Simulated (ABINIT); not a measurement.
# K₂S: electron bands

K₂S (space group Fm3̄m, No. 225); a = 7.391 Å. These bands were computed with PBE in ABINIT (a plane-wave cutoff of 898 eV). Dots are the computed points. Zero is the top of the valence band.

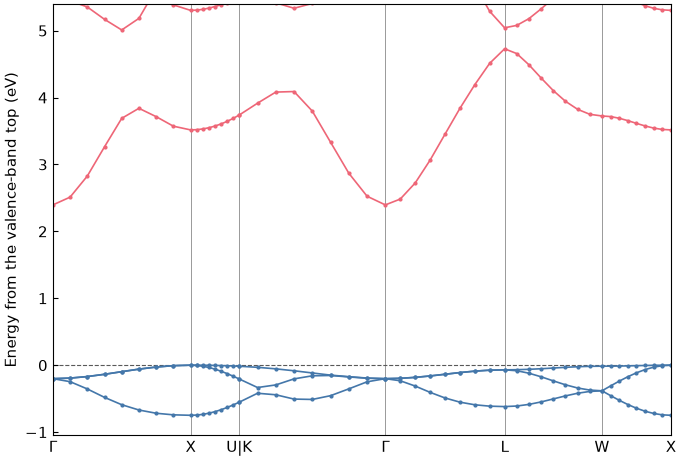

On the lines shown, the highest filled state is at X, the lowest empty one at Γ. That makes an indirect gap of 2.40 eV. Vertical transitions start at 2.60 eV, at Γ. The uppermost set of filled bands, three in number, spans 0.7 eV on these lines. PBE as a rule gives too small a gap, so the measured one is probably larger.

| point | highest filled (eV) | lowest empty (eV) | difference (eV) |
| --- | --- | --- | --- |
| Γ | −0.20 | 2.40 | 2.60 |
| X | 0.00 | 3.52 | 3.52 |
| U | −0.02 | 3.74 | 3.75 |
| K | −0.02 | 3.74 | 3.75 |
| L | −0.07 | 4.73 | 4.80 |
| W | −0.01 | 3.72 | 3.74 |

Measured cost of this study's runs, whether or not they are used above (ABINIT, PBE, K2S, 3 atoms, cutoff 33 Ha), all on 4 MPI ranks of Arm Neoverse N1, shared host:

| run | k-mesh | wall time |
| --- | --- | --- |
| SCF | 6×6×6 | 36 s |
| bands | – | 88 s |

Each time is that of one step. Some steps read the files of earlier runs, which need not all be listed here.
